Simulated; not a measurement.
## Single-point calculation of GaAs

- system: GaAs (F-43m, 2 atoms in the cell)
- method: DFT, revPBE, plane waves, PAW, no spin polarisation

The structure derives from a Materials Project entry. Figures and captions count atoms from 1; the log counts them from 0 in places.

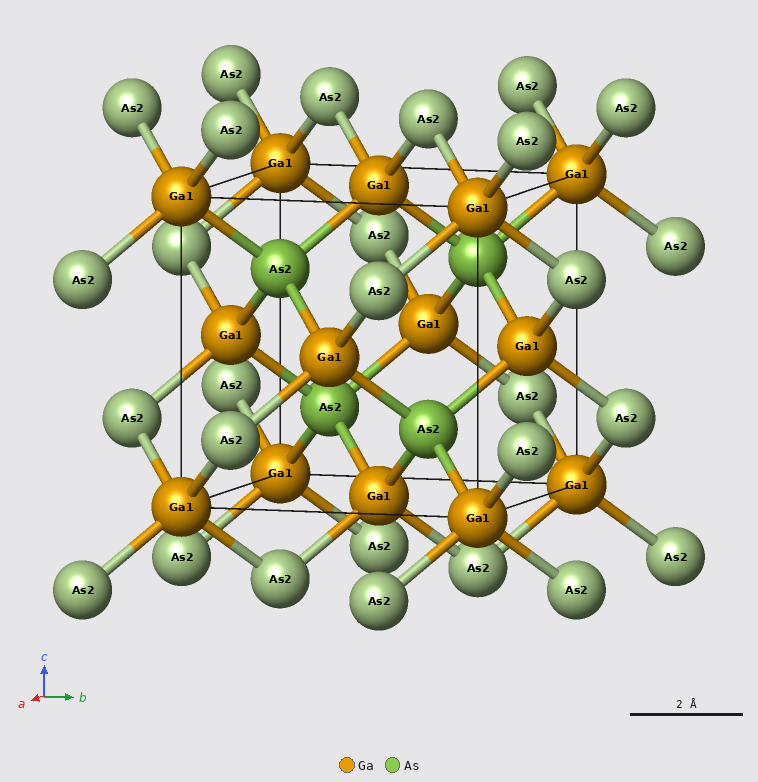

**Figure 1.** The structure as given in the input (ball-and-stick view of the cell 4 times as large as that of the calculation, set on its symmetry axes, seen slightly off an axis; neighbours outside the cell are drawn fainter; atoms are numbered from 1 in the order of the input).

**Input file**
```yaml
crystal:
  lattice:
    - [0.0, 2.8016907855, 2.8016907855]
    - [2.8016907855, 0.0, 2.8016907855]
    - [2.8016907855, 2.8016907855, 0.0]
  atoms:
    - { symbol: Ga, position: [0.0, 0.0, 0.0] }
    - { symbol: As, position: [0.75, 0.75, 0.75] }
basis:
  precision: f64
kpoints:
  mp_grid: { grid: [12, 12, 12] }
hamiltonian:
  xc: revpbe
scf:
  occupations: { method: gaussian, width: 0.02 }
  eigensolver: { kind: davidson }
output:
  forces: true
  eigenvalues: true
  stress: true
```

Command:
```bash
dft run input.yaml --threads 8 --pin off --max-ram 20480MiB --backend cpu --events-out ev --progress --plain --runs-dir out
```

**What the program printed**
```
Engine: dft, x86_64-unknown-linux-gnu
Pseudopotentials: kind: paw
Pseudopotential: Ga, paw, valence charge 13, recommended cutoff 420 eV (normal), Ga.paw
Pseudopotential: As, paw, valence charge 15, recommended cutoff 420 eV (normal), As.paw
Functional definition: revPBE
  parameter kappa = 1.245
  parameter beta = 0.06672455060314922
  exchange = pbe_x(kappa = kappa, mu = beta*pi^2/3)
  correlation = pbe_c(beta = beta)
Crystal: 2 atoms, lattice volume = 43.984 Å³
Basis set: ecut = 420 eV, 869 PW (Γ), exchange–correlation on 54×54×54 points (8 copies of the dense FFT grid, shifted against one another)
Bands: 18, of which v1, the nominal top of the filled ones, is band 14 counted from 1 (13 counted from 0)
Symmetry: 24 space group operations
Space group: F-43m (ITA 216), of the structure as read, at distance tolerance 3.5e-5 Å
k-points: 72 of 1728 (time reversal used)
Non-local potential: Ga, projectors of the file, l = 0: 2, l = 1: 2, l = 2: 3, l = 3: 1
Non-local potential: As, projectors of the file, l = 0: 2, l = 1: 2, l = 2: 3, l = 3: 1
PAW form: soft (Blöchl's): semilocal exchange-correlation on the pseudo side does not see the compensation charge
PAW frozen core: Ga, regenerated for the run's functional, and the local potential with it (the file was generated under x = pbe(κ = 0.804, μ = 0.2195149727645171), c = pbe(β = 0.06672455060314922))
PAW frozen core: As, regenerated for the run's functional, and the local potential with it (the file was generated under x = pbe(κ = 0.804, μ = 0.2195149727645171), c = pbe(β = 0.06672455060314922))
PAW one-centre angular grid: Ga, 590 points (default); XC on 64 Gauss nodes
PAW one-centre angular grid: As, 590 points (default); XC on 64 Gauss nodes
Initial density: superposition of atomic densities (neutral atoms: chi_scale 0, normalization atom), corrected by the library's trained network
Initial wavefunctions: pseudopotential atomic-orbital guess
Functional: x = revpbe(κ = 1.245, μ = 0.2195149727645171), c = pbe(β = 0.06672455060314922)
SCF iter   1: F=—  HF=-8647.943898 eV  |F-HF|=—  |Δ(HF+E_count)|=         —  Δρ=1.97e-3  dr2=1.61e-3  ethr=1.77e-3  ⟨swp⟩=6.1  Hψ=5049  notcnv=0
preconditioner: auto → none  [insulator: Δε(μ)=0.802 eV  Ē_g=15.662 eV  σ=0.020 eV  W_gap=1.00  n_scr=14 (ndim 8)  ℏωp=23.8 eV  f_vac=0.078  D(μ)=0.00/eV (n_scr^D=0)  ε∞_Penn≈3.3]
SCF iter   2: F=—  HF=-8647.943529 eV  |F-HF|=—  |Δ(HF+E_count)|=   3.69e-4  Δρ=5.50e-4  dr2=1.89e-4  ethr=5.75e-6  ⟨swp⟩=4.0  Hψ=3915  notcnv=0
SCF iter   3: F=—  HF=-8647.943481 eV  |F-HF|=—  |Δ(HF+E_count)|=   4.82e-5  Δρ=3.28e-4  dr2=3.03e-5  ethr=6.76e-7  ⟨swp⟩=4.0  Hψ=3240  notcnv=0
automatic band count: iteration 3 solves 17 bands in place of 18: the levels show a gap, and the empty bands left out lie too high to hold charge; the band table lists the bands solved (type scf.n_extra_bands for more)
SCF iter   4: F=—  HF=-8647.943484 eV  |F-HF|=—  |Δ(HF+E_count)|=   2.56e-6  Δρ=1.04e-4  dr2=3.68e-6  ethr=1.08e-7  ⟨swp⟩=3.0  Hψ=2790  notcnv=0
iter 5 solved again at ethr=3.81e-10 eV; its pass at ethr=1.31e-8 eV (dr2=1.07e-7 eV) is discarded
iter 5 did not close the SCF: its close was put off for the readings that it lacked (scf_convergence_deferred on its scf_iter line)
SCF iter   5: F=-8647.943486 eV  HF=-8647.943486 eV  |F-HF|=2.54e-7  |Δ(HF+E_count)|=   2.37e-6  Δρ=2.02e-5  dr2=9.46e-8  ethr=3.81e-10  ⟨swp⟩=4.0  Hψ=6035  notcnv=0
eigensolver tolerance schedule: the retry pair's looser diagonalisation over-reported the residual by 0.13 of it (diagonalisation noise at 0.13 of the residual, at the tolerance the schedule requests for it); recorded, not acted on — ethr = c·dr2/N_el stays at c = 1.0e-1
SCF iter   6: F=-8647.943487 eV  HF=-8647.943486 eV  |F-HF|=3.89e-8  |Δ(HF+E_count)|=   2.87e-7  Δρ=4.97e-6  dr2=5.98e-9  ethr=3.38e-10  ⟨swp⟩=3.0  Hψ=3101  notcnv=0
SCF 1 converged in 6 iterations: F = -8647.943487 eV  dr2 = 5.98e-9
  Residual-converged pass: ⟨swp⟩=3.0  Hψ=2542  notcnv=0  max |occ|·‖R‖ = 6.6e-6 eV (tolerance 6.7e-6 eV)  dr2=5.98e-9  dr2_onsite=1.20e-9  max |Δocc| = 2.4e-184
  greatest PAW one-centre occupation: 0.999 electrons in one spin orbital (limit 2), on the As atom at site 1 (counted from 0), in its partial waves of l = 2
```

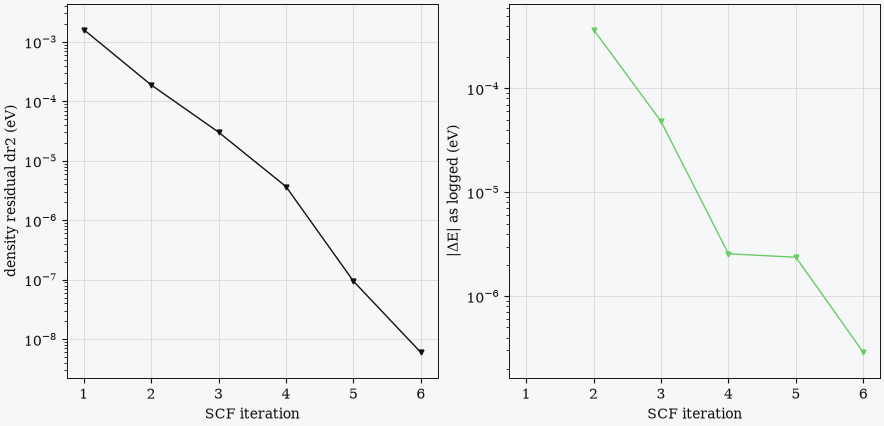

**Figure 2.** Convergence of the self-consistent field: density residual dr2 and size of the energy change against the SCF iteration. The residual falls at every step.

```
SCF converged after 6 iterations
Free energy (F): -8647.943487 eV
Harris-Foulkes:  -8647.943486 eV  (|F-HF|=3.89e-8)
Internal energy: -8647.943487 eV  (E = F + TS)
E sigma→0 (E₀):  -8647.943487 eV
Fermi energy:    9.035933 eV
--- Per-component energies (eV) ---
  E_band       = -300.414007
  E_kinetic    = 220.065001
  E_local      = -3875.224140  (includes V_loc(G=0)·N_el)
  E_nonlocal   = -247.034771
  E_hartree    = 1958.280124
  E_xc         = -148.953685
  E_vxc        = -137.833784  (∫ρ·V_xc dr)
  E_paw        = -3831.855847  (= ΣΔE_a)
  E_vpaw       = -176.947338  (= ΣTr[D̂ρ^β])
  E_aug_tail   = -0.000093  (compensation charges beyond the density's cutoff)
  E_ewald      = -2722.962392
  E_core_change = -0.257684  (= ΣΔE_core)
  E_smearing   = -0.000000  (= −TS)
  E_closure    = -0.000000  (closes the sum)
  Σ components = -8647.943487   (vs F -8647.943487, Δ=0.00e0)
--- Forces (eV/Å), atoms counted from 1 ---
  atom   1  Ga    -0.00000000    -0.00000000     0.00000000
  atom   2  As     0.00000000     0.00000000    -0.00000000
  max |Σ_I F_I| component: 2.38e-16 eV/Å
--- Stress (GPa, compression-positive) ---
        6.938015       0.000000      -0.000000
        0.000000       6.938015       0.000000
       -0.000000       0.000000       6.938015
  P = ⅓ Tr σ = 6.9380 GPa (69.380 kbar)
--- Band table (eV; the first three rows and the last of 72) ---
  k-point 0: bands = ["-26.5135", "-26.5135", "-26.5135", "-26.5027", "-26.5027", "-6.1838", "-6.1838", "-6.1838", "-6.0979", "-6.0979", "-4.2670", "8.6306", "8.6306", "8.6306", "9.4407", "12.3970", "12.3970"]
  k-point 1: bands = ["-26.5135", "-26.5134", "-26.5134", "-26.5027", "-26.5027", "-6.1912", "-6.1820", "-6.1820", "-6.0980", "-6.0980", "-4.1816", "7.4747", "8.5127", "8.5127", "10.2013", "12.5715", "12.5715"]
  k-point 2: bands = ["-26.5134", "-26.5132", "-26.5132", "-26.5027", "-26.5027", "-6.2101", "-6.1772", "-6.1772", "-6.0981", "-6.0981", "-3.9333", "5.9388", "8.2362", "8.2362", "10.4397", "12.9605", "12.9605"]
  k-point 71: bands = ["-26.5132", "-26.5127", "-26.5114", "-26.5029", "-26.5020", "-6.2944", "-6.1487", "-6.1355", "-6.1095", "-6.0941", "-1.5849", "1.9185", "4.9894", "5.1846", "13.4111", "13.4235", "14.1799"]
```

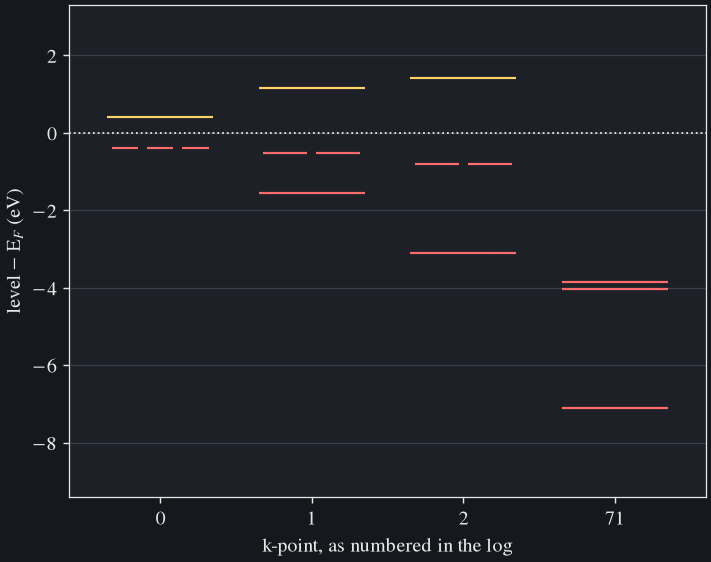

**Figure 3.** Kohn–Sham levels near the Fermi level (dotted) at the few k-points that the log prints; levels within 0.02 eV of each other stand side by side. Among these points the highest filled and lowest empty levels are 0.81 eV apart, which is the gap on the mesh.

**Summary**

```tsv
quantity	value
outcome	converged
space group (tolerance 0.01 Å)	F-43m (216)
electrons treated	28
free energy	−8647.9435 eV
Fermi energy	9.036 eV
gap on the k-point mesh	0.81 eV
pressure	6.94 GPa
largest force (length of the vector)	under 0.001 eV/Å
hardware	8 threads of Intel Xeon (Sapphire Rapids), 32 GiB of memory available, shared host
wall time	0.93 s (CPU time 5.4 s)
peak memory	0.48 GiB
```

**Remarks**

Settings chosen away from the usual ones: scf.eigensolver.kind set to davidson; basis.precision set to f64; hamiltonian.xc set to revpbe (from lda); basis.ecutwfc removed. The cell is under a pressure of 6.9 GPa at this level, so it is not at its equilibrium volume.
